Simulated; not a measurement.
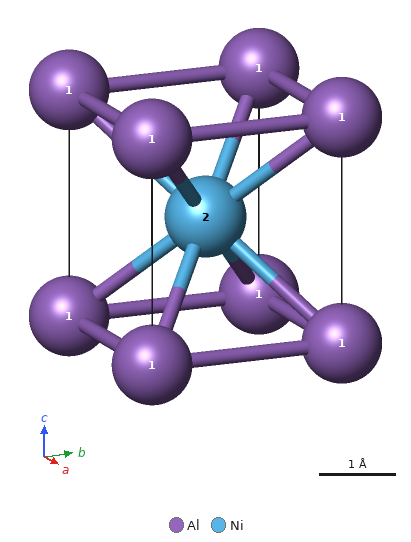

*The structure as given in the input (ball-and-stick view of the cell of the calculation, seen slightly off an axis; atoms are numbered from 1 in the order of the input). An atom can appear more than once, as a periodic image.*

## Single-point calculation of AlNi

AlNi (2 atoms in the cell), computed with DFT LDA, scalar-relativistic, plane waves, PAW, spin-polarised.

The structure derives from a Materials Project entry. Figures and captions count atoms from 1; the log counts them from 0 in places.

## Input
```yaml
crystal:
  lattice:
    - [1.938694, -1.95319015, 0.0]
    - [1.938694, 1.95319015, 0.0]
    - [0.0, 0.0, 3.0994300413]
  atoms:
    - { symbol: Al, position: [0.0, 0.0, 0.0] }
    - { symbol: Ni, position: [0.5, 0.5, 0.5], spin: 2.0 }
basis:
  ecutwfc: 420
kpoints:
  mp_grid: { grid: [6, 6, 6] }
hamiltonian:
  xc: lda
scf:
  occupations: { method: gaussian, width: 0.1 }
  lower_state_search: "off"
output:
  forces: true
  stress: true
  eigenvalues: true
  populations: true
magnetization:
  spin_polarized: true
```

Run as:
```bash
dft run input.yaml --threads 2 --pin off --max-ram 6144MiB --backend cpu --events-out ev --progress --plain --runs-dir out
```

## What the program printed
```
Engine: dft, x86_64-unknown-linux-gnu
Pseudopotentials: kind: paw
Pseudopotential: Al, paw, valence charge 3, recommended cutoff 420 eV (normal), Al.paw
Pseudopotential: Ni, paw, valence charge 18, recommended cutoff 420 eV (normal), Ni.paw
Functional definition: SPW92
  exchange = slater_x
  correlation = pw_c
Crystal: 2 atoms, lattice volume = 23.473 Å³
Basis set: ecut = 420 eV, 475 PW (Γ)
Bands: 16, of which v1, the nominal top of the filled ones, is band 11 counted from 1 (10 counted from 0)
Symmetry: 8 space group operations
Space group: Cmmm (ITA 65), of the structure as read, at distance tolerance 2.9e-5 Å
Magnetic group: BNS 65.481 (UNI 579), of the structure as read, at distance tolerance 2.9e-5 Å
k-points: 52 of 216
Non-local potential: Al, projectors of the file, l = 0: 2, l = 1: 2, l = 2: 1
Non-local potential: Ni, projectors of the file, l = 0: 3, l = 1: 2, l = 2: 3, l = 3: 1
PAW form: soft (Blöchl's): semilocal exchange-correlation on the pseudo side does not see the compensation charge
PAW frozen core: Al, regenerated for the run's functional, and the local potential with it (the file was generated under x = pbe(κ = 0.804, μ = 0.2195149727645171), c = pbe(β = 0.06672455060314922))
PAW frozen core: Ni, regenerated for the run's functional, and the local potential with it (the file was generated under x = pbe(κ = 0.804, μ = 0.2195149727645171), c = pbe(β = 0.06672455060314922))
PAW one-centre angular grid: Al, 110 points (default); XC on 64 Gauss nodes
PAW one-centre angular grid: Ni, 590 points (default); XC on 64 Gauss nodes
Initial density: superposition of atomic densities (chi_scale 0.1, normalization cell)
Starting moments: Σ|m| = 2 μB on 1 of 2 sites
Initial wavefunctions: pseudopotential atomic-orbital guess
Functional: x = slater, c = lda
SCF iter   1: F=—  HF=-6287.361101 eV  |F-HF|=—  |Δ(HF+E_count)|=         —  Δρ=1.89e-1 (↑1.09e-1 ↓1.89e-1)  dr2=1.78e0  dr2_m=4.71e0  M=0.316 μB ∫|m|=0.490 μB  β_m=0.30  ethr=3.10e-3  ⟨swp⟩=4.5  Hψ=7418  notcnv=0
preconditioner: auto → none  [metal: Δε(μ)=0.025 eV  Ē_g=11.567 eV  σ=0.100 eV  W_gap=0.14  n_scr=6 (ndim 8)  ℏωp=27.6 eV  f_vac=0.000  D(μ)=0.99/eV (n_scr^D=6)  sad-step TF]
SCF iter   2: F=—  HF=-6287.185503 eV  |F-HF|=—  |Δ(HF+E_count)|=   1.76e-1  Δρ=1.41e-1 (↑1.41e-1 ↓1.25e-1)  dr2=2.44e-1  dr2_m=3.76e0  M=0.473 μB ∫|m|=0.658 μB  β_m=0.30  ethr=3.10e-3  ⟨swp⟩=2.6  Hψ=3369  notcnv=0  defer=127
Mixer restart at iter 2: flushing history
spin-set hold released at iteration 2 (the charge has settled, or the pull on large starting moments outlasts its swing): the magnetisation degrees of freedom join the quasi-Newton model from the next iteration; the mixer history was flushed
SCF iter   3: F=—  HF=-6287.306446 eV  |F-HF|=—  |Δ(HF+E_count)|=   1.21e-1  Δρ=1.18e-1 (↑1.01e-1 ↓1.18e-1)  dr2=2.04e-1  dr2_m=2.56e0  M=0.333 μB ∫|m|=0.506 μB  β_m=0.57  ethr=1.16e-3  ⟨swp⟩=2.5  Hψ=2694  notcnv=0  defer=128
SCF iter   4: F=—  HF=-6291.418034 eV  |F-HF|=—  |Δ(HF+E_count)|=    4.11e0  Δρ=2.27e-1 (↑2.25e-1 ↓2.27e-1)  dr2=3.29e1  dr2_m=7.87e-3  M=0.283 μB ∫|m|=0.339 μB  β_m=0.31  ethr=9.74e-4  ⟨swp⟩=4.5  Hψ=4714  notcnv=0  defer=125  recentre
SCF iter   5: F=—  HF=-6287.601512 eV  |F-HF|=—  |Δ(HF+E_count)|=    3.82e0  Δρ=2.17e-2 (↑2.17e-2 ↓2.17e-2)  dr2=5.87e-3  dr2_m=1.00e-1  M=0.045 μB ∫|m|=0.129 μB  β_m=0.45  ethr=9.74e-4  ⟨swp⟩=4.0  Hψ=4908  notcnv=0  defer=112
SCF iter   6: F=—  HF=-6287.614894 eV  |F-HF|=—  |Δ(HF+E_count)|=   1.34e-2  Δρ=4.12e-3 (↑3.60e-3 ↓4.12e-3)  dr2=8.28e-4  dr2_m=3.07e-3  M=0.004 μB ∫|m|=0.035 μB  β_m=0.66  ethr=2.79e-5  ⟨swp⟩=2.3  Hψ=3257  notcnv=0  defer=114
SCF iter   7: F=—  HF=-6287.615863 eV  |F-HF|=—  |Δ(HF+E_count)|=   9.70e-4  Δρ=1.43e-3 (↑4.92e-4 ↓1.43e-3)  dr2=2.88e-4  dr2_m=1.61e-4  M=-0.000 μB ∫|m|=0.009 μB  β_m=0.80  ethr=3.94e-6  ⟨swp⟩=2.2  Hψ=2518  notcnv=0  defer=114
SCF iter   8: F=—  HF=-6287.615936 eV  |F-HF|=—  |Δ(HF+E_count)|=   7.28e-5  Δρ=5.99e-5 (↑5.99e-5 ↓5.99e-5)  dr2=4.28e-7  dr2_m=6.31e-7  M=-0.000 μB ∫|m|=0.001 μB  β_m=0.80  ethr=1.37e-6  ⟨swp⟩=1.5  Hψ=1801  notcnv=0  defer=114
SCF iter   9: F=—  HF=-6287.615943 eV  |F-HF|=—  |Δ(HF+E_count)|=   6.93e-6  Δρ=2.40e-5 (↑2.40e-5 ↓1.86e-5)  dr2=1.13e-7  dr2_m=5.76e-8  M=-0.000 μB ∫|m|=0.000 μB  β_m=0.86  ethr=4.76e-10  ⟨swp⟩=9.2  Hψ=8197  notcnv=0
iter 10 did not close the SCF: its close was put off for a magnetic moment that had not settled (scf_convergence_deferred on its scf_iter line)
SCF iter  10: F=-6287.615943 eV  HF=-6287.615943 eV  |F-HF|=4.61e-10  |Δ(HF+E_count)|=   6.02e-8  Δρ=4.38e-6 (↑4.38e-6 ↓4.32e-6)  dr2=4.21e-9  dr2_m=3.39e-9  M=-0.000 μB ∫|m|=0.000 μB  β_m=0.86  ethr=4.76e-10  ⟨swp⟩=3.8  Hψ=5094  notcnv=0
iter 11 did not close the SCF: its close was put off for a magnetic moment that had not settled (scf_convergence_deferred on its scf_iter line)
SCF iter  11: F=-6287.615943 eV  HF=-6287.615943 eV  |F-HF|=6.00e-11  |Δ(HF+E_count)|=   2.72e-9  Δρ=8.79e-7 (↑8.79e-7 ↓5.40e-7)  dr2=8.17e-11  dr2_m=8.33e-11  M=-0.000 μB ∫|m|=0.000 μB  β_m=0.92  ethr=2.01e-11  ⟨swp⟩=2.0  Hψ=4659  notcnv=0
SCF iter  12: F=-6287.615943 eV  HF=-6287.615943 eV  |F-HF|=1.11e-10  |Δ(HF+E_count)|=  4.91e-11  Δρ=4.95e-7 (↑3.84e-7 ↓4.95e-7)  dr2=1.06e-10  dr2_m=2.57e-12  M=-0.000 μB ∫|m|=0.000 μB  ethr=1.00e-12  ⟨swp⟩=1.0  Hψ=4268  notcnv=0
WARN: the starting moments were not kept: the SCF closed with an absolute magnetisation of 6.3e-7 μB, where they sum to 2 μB in size (1 site). That is at most 0.1 of that sum. Measured as dr2_m measures the in/out step, that magnetisation stands 4.5e-13 eV from none, at or under the dr2_threshold of 1.0e-7 eV: it is no larger than a step whose dr2_m would equal this threshold. The system may hold no moment; this SCF shows only that its start led to no more than that. To try another start: raise the starting moments (crystal.atoms[].spin, magnetization.per_species, magnetization.initial_magnetization, or on a non-collinear deck that types none of these the spinor_matrix: blocks that start its atoms; where the total moment is fixed, keep their sum and leave initial_magnetization as it is; typed ones take the place of any that the run laid by itself, positive ones on a crystal's lanthanoids without a Hubbard term where scf.initial_density.shell_occupations: [] is typed) or, if the notice of its spin-set hold's release reads "site moments contracting" or "site moments show no strong build", lengthen the hold (scf.mixing.spin_hold: { on: { confirm: 4 } }). Each may lead to a state that holds a moment. A second SCF, from the converged charge density, with the starting moments and any scf.initial_density.shell_occupations laid on it anew, would have followed, and was not run: the deck does not ask for one (magnetization.retry_lost_moments is false, the default). To let it run, set magnetization.retry_lost_moments: true and run the deck again, where that key's refused combinations let it; where memory then withholds it, that run's warning says so.
SCF 1 converged in 12 iterations: F = -6287.615943 eV  dr2 = 1.06e-10
  greatest PAW one-centre occupation: 1.002 electrons in one spin orbital (limit 2), on the Ni atom at site 1 (counted from 0), in its partial waves of l = 1
```

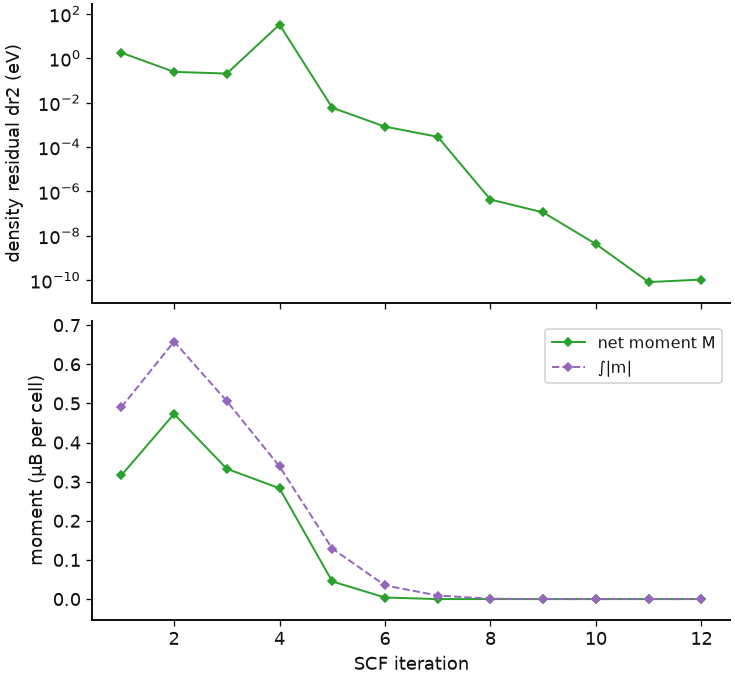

*Convergence of the self-consistent field: density residual dr2 and magnetic moment against the SCF iteration.*

The residual comes down, with one marked jump up, by a factor of about 150, at step 4. The net moment goes from 0.3 to 0.0 μB per cell, and ∫|m| falls to zero.

```
SCF converged after 12 iterations
Magnetization: -0.0000 μB (10.5000 up, 10.5000 down)
Absolute magnetization: 0.0000 μB (∫|ρ↑−ρ↓|, with the PAW one-centre terms)
Spin contamination: 0.0000 ħ² per cell (⟨S²⟩ above its minimum at these occupations)
Per-site moments (μB) at R_I (Å): [(-7.741577055053337e-8, 1.0238106297805967), (-3.023304781501187e-7, 1.0238106297805967)]
Free energy (F): -6287.615943 eV
Harris-Foulkes:  -6287.615943 eV  (|F-HF|=1.11e-10)
Internal energy: -6287.611614 eV  (E = F + TS)
E sigma→0 (E₀):  -6287.613779 eV
Entropy (-TS):   -0.004329 eV (-2.164 meV/atom)
Fermi energy:    14.147010 eV
--- Per-component energies (eV) ---
  E_band       = -333.816701
  E_kinetic    = 312.562594
  E_local      = -4440.407185  (includes V_loc(G=0)·N_el)
  E_nonlocal   = 651.129508
  E_hartree    = 1909.686934
  E_xc         = -126.018955
  E_vxc        = -141.518842  (∫ρ·V_xc dr)
  E_paw        = -2009.334999  (= ΣΔE_a)
  E_vpaw       = -534.957998  (= ΣTr[D̂ρ^β])
  E_aug_tail   = 0.000456  (compensation charges beyond the density's cutoff)
  E_ewald      = -2585.719804
  E_core_change = 0.489837  (= ΣΔE_core)
  E_smearing   = -0.004329  (= −TS)
  E_closure    = 0.000000  (closes the sum)
  Σ components = -6287.615943   (vs F -6287.615943, Δ=0.00e0)
--- Forces (eV/Å), atoms counted from 1 ---
  atom   1  Al    -0.00000000     0.00000000     0.00000000
  atom   2  Ni     0.00000000    -0.00000000     0.00000000
  max |Σ_I F_I| component: 2.39e-29 eV/Å
--- Stress (GPa, compression-positive) ---
       -2.939557      -0.000000      -0.000000
       -0.000000      -4.681630       0.000000
       -0.000000       0.000000      -7.949133
  P = ⅓ Tr σ = -5.1901 GPa (-51.901 kbar)
--- Band table (eV; the first three rows and the last of 104) ---
  k-point 0 ↑: bands = ["-88.5695", "-49.4058", "-49.3937", "-49.3919", "2.7023", "10.5421", "10.6496", "12.3010", "12.3193", "12.6084", "16.8766", "20.9495", "20.9942", "21.1810", "22.6304", "28.3763"]
  k-point 1 ↑: bands = ["-88.5693", "-49.4083", "-49.3935", "-49.3917", "3.1428", "10.2850", "10.7240", "12.1824", "12.2024", "12.6192", "14.7439", "21.4957", "21.5365", "22.5731", "23.8677", "29.0610"]
  k-point 2 ↑: bands = ["-88.5691", "-49.4132", "-49.3932", "-49.3914", "4.4278", "8.8478", "10.8785", "11.9625", "11.9853", "12.6408", "13.0231", "22.4427", "22.9953", "23.0292", "26.9324", "28.0438"]
  k-point 51 ↓: bands = ["-88.5632", "-49.4290", "-49.4278", "-49.4082", "9.7819", "9.7967", "9.8265", "12.7908", "13.1076", "15.8327", "16.0416", "16.1604", "17.7857", "18.0691", "18.1602", "19.3956"]
--- Löwdin populations: 2 sites ---
  site symbol       q [e]    m [muB]
     0     Al      3.2778    -0.0000
     1     Ni     17.5432    -0.0000
  spilling = 0.008524 (of n_electrons = 21.000000)
```

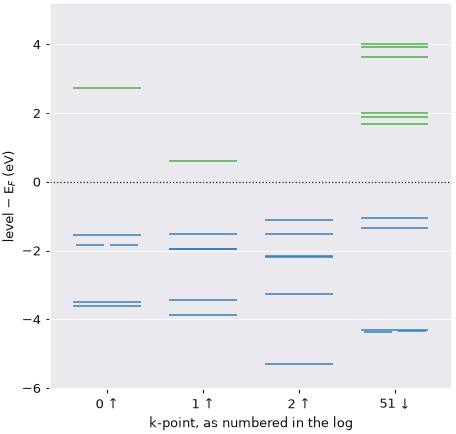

*Kohn–Sham levels near the Fermi level (dotted) at the few k-points that the log prints; levels within 0.02 eV of each other stand side by side.*

The system is metallic on the full mesh.

## Key numbers

```tsv
quantity	value
outcome	converged
space group (tolerance 0.01 Å)	Cmmm (65)
electrons treated	21
free energy	−6287.6159 eV
Fermi energy	14.147 eV
gap on the k-point mesh	none (metallic)
net moment of the cell	0.00 μB
integrated absolute moment	0.00 μB
pressure	−5.19 GPa
largest force (length of the vector)	under 0.001 eV/Å
hardware	2 threads of Intel Xeon @ 2.50GHz (Skylake/Cascade Lake), 32 GiB of memory available, shared host
wall time	2.3 s (CPU time 4.1 s)
peak memory	0.32 GiB
```

## Remarks

Warnings of the run: some starting moments were not kept.
